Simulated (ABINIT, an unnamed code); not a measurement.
# CaO (P6_3/mmc): G0W0 on several meshes in ABINIT

Wanted: mesh dependence and cost of G0W0 for CaO (P6_3/mmc).

Calculated with ABINIT 10.8.3; LDA and many-body steps on it, plane waves.

**1. Set-up**

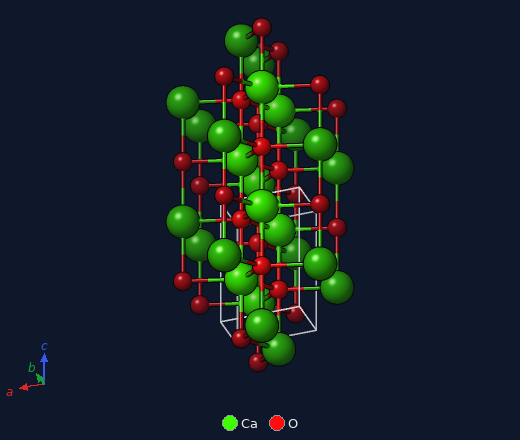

Start, viewed from a free direction; calcium green, oxygen red. 1×2×2 cells are drawn. Some periodic images of atoms are drawn too.

The cell and positions are those that the Materials Project relaxed with its own functionals (PBE, PBE+U or r2SCAN), kept fixed. This is not the form that CaO usually takes at ambient conditions.

**2. Empty states on the mesh, 3×3×2 mesh, 131 bands**

This step: ABINIT 10.8.3; DFT, LDA, plane waves, norm-conserving pseudopotentials.

The sums over transitions need many empty states on a uniform mesh; this step solves for them.

run.abi

```
acell 3*1.0 Angstrom
rprim 
  3.991975824494 -0.000000000024 0.000000000000
  -1.995987912227 3.457152475317 0.000000000000
  0.000000000000 0.000000000000 4.784840010000
ntypat 2
znucl 20 8
natom 4
typat 1 1 2 2
xred 
  0.333333333333 0.666666666667 0.750000000000
  0.666666666667 0.333333333333 0.250000000000
  0.333333333333 0.666666666667 0.250000000000
  0.666666666667 0.333333333333 0.750000000000
pp_dirpath "pseudos"
pseudos "Ca.upf, O.upf"
ecut 36
ngkpt 3 3 2
nshiftk 1
shiftk 0 0 0
kptopt 1
chksymbreak 0
irdden 1
istwfk *1
nband 131
prtvol 0
optdriver 6
gwr_task "HDIAGO"
paral_kgb 0
occopt 1
indata_prefix "in"
outdata_prefix "out"
tmpdata_prefix "tmp"
```

Run with:

```bash
> OMP_NUM_THREADS=1 mpirun -n 4 abinit run.abi > log
```

Numbers of over 12 decimals in the logs are rounded to 6 here.

Log:

```text
.Version 10.8.3 of ABINIT. v10.8.2 released Aug 2026.

 Symmetries : space group P6_3/m m c (#194); Bravais hP (primitive hexag.)
[... echo of the input left out ...]
== DATASET  1 ==================================================================
-   mpi_nproc: 4, omp_nthreads: 1 (-1 if OMP is not activated)

--- !DatasetInfo
iteration_state: {dtset: 1, }
dimensions: {natom: 4, nkpt: 6, mband: 131, nsppol: 1, nspinor: 1, nspden: 1, mpw: 4632, }
cutoff_energies: {ecut:  36.0, pawecutdg:  -1.0, }
[...]
Direct band gap semiconductor
 Fundamental gap:     3.023 (eV)
   VBM:     3.209 (eV) at k: [ 0.0000E+00,  0.0000E+00,  0.0000E+00]
   CBM:     6.231 (eV) at k: [ 0.0000E+00,  0.0000E+00,  0.0000E+00]
 Direct gap:         3.023 (eV) at k: [ 0.0000E+00,  0.0000E+00,  0.0000E+00]

== END DATASET(S) ==============================================================
================================================================================

 -outvars: echo values of variables after computation  --------
           etotal      0.0000000000E+00
            nband         131
             nkpt           6
          spgroup         194
 [... the other variables as echoed above ...]

 Calculation completed.
```

Run time: 2.3 min. Hardware: 4 MPI ranks of Arm Neoverse V2, shared host; peak memory 4.8 GiB; 9 min of CPU time.

This step gave:

| Item | Value |
| --- | --- |
| gap | 3.023 eV |
| k of the valence top | 0, 0, 0 |
| k of the conduction bottom | 0, 0, 0 |
| least direct gap | 3.023 eV |
| k points computed | 6 |
| lowest point of the top converged band, above the valence top | 69.7005 eV |

On this mesh the gap is 3.023 eV.

The density comes from a self-consistent run that is not shown.

**3. Screening, 3×3×2 mesh, 59 bands, screening to 114.3 eV**

The RPA dielectric matrix is built and inverted for each q.

This step: RPA screening on LDA, plane waves, norm-conserving pseudopotentials.

Changes to run.abi since step 2:

```diff
@@ -22,10 +22,11 @@
 chksymbreak 0
-irdden 1
 istwfk *1
-nband 131
-prtvol 0
-optdriver 6
-gwr_task "HDIAGO"
-paral_kgb 0
 occopt 1
+irdwfk 1
+optdriver 3
+nband 59
+ecuteps 4.2
+inclvkb 2
+awtr 1
+symchi 1
 indata_prefix "in"
```

Log:

```text
.Version 10.8.3 of ABINIT. v10.8.2 released Aug 2026.

 Symmetries : space group P6_3/m m c (#194); Bravais hP (primitive hexag.)
[... echo of the input left out ...]
== DATASET  1 ==================================================================
-   mpi_nproc: 4, omp_nthreads: 1 (-1 if OMP is not activated)

--- !DatasetInfo
iteration_state: {dtset: 1, }
dimensions: {natom: 4, nkpt: 6, mband: 59, nsppol: 1, nspinor: 1, nspden: 1, mpw: 4632, }
cutoff_energies: {ecut:  36.0, pawecutdg:  -1.0, }
electrons: {nelect:   3.20000000E+01, charge:   0.00000000E+00, occopt:   1.00000000E+00, tsmear:   1.00000000E-02, }

 SCREENING: Calculation of the susceptibility and dielectric matrices

 Based on a program developped by R.W. Godby, V. Olevano, G. Onida, and L. Reining.
 Incorporated in ABINIT by V. Olevano, G.-M. Rignanese, and M. Torrent.
.Using double precision arithmetic ; gwpc =  8

[... cell and pseudopotentials left out ...]
--------------------------------------------------------------------------------

 ==== K-mesh for the wavefunctions ====
 Number of points in the irreducible wedge :     6
[... list of points left out ...]
 Together with 24 symmetry operations and time-reversal symmetry
 yields    18 points in the full Brillouin Zone.

 ==== Q-mesh for the screening function ====
 Number of points in the irreducible wedge :     6
[... list of points left out ...]
 Together with 24 symmetry operations and time-reversal symmetry
 yields    18 points in the full Brillouin Zone.

 setmesh: FFT mesh size selected  =    24x   24x   36
          total number of points  =        20736

 vcoul_init : cutoff-mode = AUXILIARY_FUNCTION
 q-points for optical limit:   1
     1)      0.000010    0.000020    0.000030

- screening: taking advantage of time-reversal symmetry
- Maximum band index for partially occupied states nbvw = 16
- Remaining bands to be divided among processors   nbcw = 43
- Number of bands treated by each node ~10

 Number of electrons calculated from density =   32.0000; Expected =   32.0000
 average of density, n =  0.071809
 r_s =    1.4925
 omega_plasma =   25.8491 [eV]

 calculating chi0 at frequencies [eV] :
  1    0.000000E+00    0.000000E+00
  2    0.000000E+00    2.584910E+01

--------------------------------------------------------------------------------
  q-point number  1        q = ( 0.000000, 0.000000, 0.000000) [r.l.u.]
--------------------------------------------------------------------------------
[... chi0 elements left out ...]
 For q-point:  0.000010 0.000020 0.000030
  dielectric constant =   3.4479
  dielectric constant without local fields =   3.8338

  Average fulfillment of the sum rule on Im[epsilon] for q-point    1 :     42.43  [%]
[... wings left out ...]
  q-point number  2        q = ( 0.333333, 0.000000, 0.000000) [r.l.u.]
--------------------------------------------------------------------------------
[... chi0 elements left out ...]
  Average fulfillment of the sum rule on Im[epsilon] for q-point    2 :     53.28  [%]

 [... 4 further q-points ...]
```

Wall time 8.1 s (4 MPI ranks); peak memory 0.6 GiB.

Numbers from this step:

| Property | Result |
| --- | --- |
| ε∞ with local fields, on this mesh, along the program's q direction | 3.448 |
| the same without local fields | 3.834 |
| plasma frequency | 25.85 eV |
| plane waves in the screening matrix | 177 |

Local fields lower ε∞ by 10 %. On a Γ-centred mesh this coarse the value itself is usually too large, while a short band sum pulls it down.

**4. 3×3×2**

The self-energy is evaluated for the states that the input lists, and the levels follow from it, in one-shot runs by the linearised quasiparticle equation.

This step: G0W0 on LDA, plane waves, norm-conserving pseudopotentials.

Changes to run.abi since step 3:

```diff
@@ -25,8 +25,15 @@
 irdwfk 1
-optdriver 3
+optdriver 4
 nband 59
+gwcalctyp 0
+ecutsigx 36
+symsigma 1
+nkptgw 1
+kptgw 
+  0.0000000000 0.0000000000 0.0000000000
+bdgw 
+  15 19
 ecuteps 4.2
-inclvkb 2
-awtr 1
-symchi 1
+irdscr 1
+ppmodel 1
 indata_prefix "in"
```

Log:

```text
.Version 10.8.3 of ABINIT. v10.8.2 released Aug 2026.

 Symmetries : space group P6_3/m m c (#194); Bravais hP (primitive hexag.)
[... echo of the input left out ...]
== DATASET  1 ==================================================================
-   mpi_nproc: 4, omp_nthreads: 1 (-1 if OMP is not activated)

--- !DatasetInfo
iteration_state: {dtset: 1, }
dimensions: {natom: 4, nkpt: 6, mband: 59, nsppol: 1, nspinor: 1, nspden: 1, mpw: 4632, }
cutoff_energies: {ecut:  36.0, pawecutdg:  -1.0, }
electrons: {nelect:   3.20000000E+01, charge:   0.00000000E+00, occopt:   1.00000000E+00, tsmear:   1.00000000E-02, }

 SIGMA: Calculation of the GW corrections

 Based on a program developped by R.W. Godby, V. Olevano, G. Onida, and L. Reining.
 Incorporated in ABINIT by V. Olevano, G.-M. Rignanese, and M. Torrent.
.Using double precision arithmetic ; gwpc =  8

[... cell and pseudopotentials left out ...]
--------------------------------------------------------------------------------

 ==== K-mesh for the wavefunctions ====
 Number of points in the irreducible wedge :     6
[... list of points left out ...]
 Together with 24 symmetry operations and time-reversal symmetry
 yields    18 points in the full Brillouin Zone.

 ==== Q-mesh for screening function ====
 Number of points in the irreducible wedge :     6
[... list of points left out ...]
 Together with 24 symmetry operations and time-reversal symmetry
 yields    18 points in the full Brillouin Zone.

 vcoul_init : cutoff-mode = AUXILIARY_FUNCTION
 q-points for optical limit:   1
     1)      0.000010    0.000020    0.000030
 setmesh: FFT mesh size selected  =    36x   36x   50
          total number of points  =        64800

 Number of electrons calculated from density =   32.0000; Expected =   32.0000
 average of density, n =  0.071809
 r_s =    1.4925
 omega_plasma =   25.8491 [eV]

 === KS Band Gaps ===
  >>>> For spin  1
   Minimum direct gap =   3.0226 [eV], located at k-point      :   0.0000  0.0000  0.0000
   Fundamental gap    =   3.0226 [eV], Top of valence bands at :   0.0000  0.0000  0.0000
                                       Bottom of conduction at :   0.0000  0.0000  0.0000
 SIGMA fundamental parameters:
 PLASMON POLE MODEL  1
 number of plane-waves for SigmaX                 4603
 number of plane-waves for SigmaC and W            177
 number of plane-waves for wavefunctions          4603
 number of bands                                    59
 number of independent spin polarizations            1
 number of spinorial components                      1
 number of k-points in IBZ                           6
 number of q-points in IBZ                           6
 number of symmetry operations                      24
 number of k-points in BZ                           18
 number of q-points in BZ                           18
 number of frequencies for dSigma/dE                 9
 frequency step for dSigma/dE [eV]                0.25
 number of omega for Sigma on real axis              0
 max omega for Sigma on real axis  [eV]           0.00
 zcut for avoiding poles [eV]                     0.10

 EPSILON^-1 parameters (SCR file):
 dimension of the eps^-1 matrix on file            177
 dimension of the eps^-1 matrix used               177
 number of plane-waves for wavefunctions          4603
 number of bands                                    59
 number of q-points in IBZ                           6
 number of frequencies                               2
 number of real frequencies                          1
 number of imag frequencies                          1

 matrix elements of self-energy operator (all in [eV])

 Perturbative Calculation

--- !SelfEnergy_ee
iteration_state: {dtset: 1, }
kpoint     : [   0.000,    0.000,    0.000, ]
spin       : 1
KS_gap     :    3.023
QP_gap     :    4.544
Delta_QP_KS:    1.521
data: !SigmaeeData |
     Band     E0 <VxcDFT>   SigX SigC(E0)      Z dSigC/dE  Sig(E)    E-E0       E
       15   2.107 -17.717 -23.268   4.572   0.782  -0.278 -18.483  -0.766   1.340
       16   3.209 -19.263 -24.613   4.759   0.783  -0.277 -19.726  -0.463   2.746
       17   6.231  -8.815  -4.465  -3.109   0.853  -0.173  -7.757   1.058   7.290
       18   9.232 -13.968  -6.857  -3.703   0.838  -0.193 -11.112   2.856  12.088
       19   9.232 -13.968  -6.857  -3.703   0.838  -0.193 -11.112   2.856  12.088

== END DATASET(S) ==============================================================
================================================================================

 -outvars: echo values of variables after computation  --------
           etotal      0.0000000000E+00
            nband          59
             nkpt           6
          spgroup         194
 [... the other variables as echoed above ...]

 Calculation completed.
```

Run time: 2.8 s. Hardware: 4 MPI ranks; peak memory 0.14 GiB.

Numbers from this step:

```yaml
g0w0_gap_on_the_points_computed: 4.544 eV
starting_gap_on_the_mesh: 3.023 eV
k_of_the_valence_top: 0, 0, 0
k_of_the_conduction_bottom: 0, 0, 0
z_at_the_valence_top: 0.783
z_at_the_conduction_bottom: 0.853
least_direct_g0w0_gap_on_the_computed_points: 4.544 eV
```

The gap on the mesh goes from 3.02 eV to 4.54 eV, a correction of +1.52 eV.

**5. Empty states on the mesh, 3×3×4 mesh, 63 bands**

This step: DFT, LDA, plane waves, norm-conserving pseudopotentials.

Changes to run.abi since step 4:

```diff
@@ -17,3 +17,3 @@
 ecut 36
-ngkpt 3 3 2
+ngkpt 3 3 4
 nshiftk 1
@@ -22,18 +22,10 @@
 chksymbreak 0
+iscf -2
+irdden 1
 istwfk *1
-occopt 1
-irdwfk 1
-optdriver 4
-nband 59
-gwcalctyp 0
-ecutsigx 36
-symsigma 1
-nkptgw 1
-kptgw 
-  0.0000000000 0.0000000000 0.0000000000
-bdgw 
-  15 19
-ecuteps 4.2
-irdscr 1
-ppmodel 1
+nband 63
+nbdbuf 4
+tolwfr 1e-09
+nstep 60
+prtvol 0
 indata_prefix "in"
```

Log:

```text
.Version 10.8.3 of ABINIT. v10.8.2 released Aug 2026.

 Symmetries : space group P6_3/m m c (#194); Bravais hP (primitive hexag.)
[... echo of the input left out ...]
== DATASET  1 ==================================================================
-   mpi_nproc: 4, omp_nthreads: 1 (-1 if OMP is not activated)

--- !DatasetInfo
iteration_state: {dtset: 1, }
dimensions: {natom: 4, nkpt: 9, mband: 63, nsppol: 1, nspinor: 1, nspden: 1, mpw: 4632, }
cutoff_energies: {ecut:  36.0, pawecutdg:  -1.0, }
[...]
0.92159    0.96387    1.09456    1.11022    1.11022    1.12617    1.20022    1.21192
   1.23312    1.32714    1.32714    1.35290    1.35290    1.37272    1.37272    1.40169
   1.41764    1.41764    1.44537    1.45273    1.45273    1.51619    1.51622
 prteigrs : prtvol=0 or 1, do not print more k-points.

== END DATASET(S) ==============================================================
================================================================================

 -outvars: echo values of variables after computation  --------
            nband          63
             nkpt           9
          spgroup         194
 [... the other variables as echoed above ...]

 Calculation completed.
```

Elapsed: 22 s, on 4 MPI ranks; peak memory 0.3 GiB; 87 s of CPU time.

Numbers from this step:

```
gap                                                           : 3.023 eV
k of the valence top                                          : 0, 0, 0
k of the conduction bottom                                    : 0, 0, 0
least direct gap                                              : 3.023 eV
k points computed                                             : 9
lowest point of the top converged band, above the valence top : 35.18 eV
```

On this mesh the gap is 3.023 eV.

(Part 1 of 2 ends here.)

[Paths, hosts, dates, memory and timing lines, banners, echoed tables and standing remarks are left out of the program output.]

[Logs are printed without paths, hosts, clocks, repeated set-up lines and the standing remarks that a program may print on its own settings, such as how far it seeks lower states.]

[Runs of the session that timed out or met a known fault of the program may be left out.]

[Hosts, paths, dates, database ids (printed as entryN), source tags and the programs' standing remarks are cut or masked in the printed files.]

[G0W0 gaps are taken among the corrected bands and points alone; a level outside them can change the order at an edge.]

[Where the unnamed code stands beside ABINIT at settings called matched, ABINIT's density can come from a denser mesh and the files from another edition; pairs whose starting gaps differed by over 0.03 eV were left out, so agreement reads better than it is.]
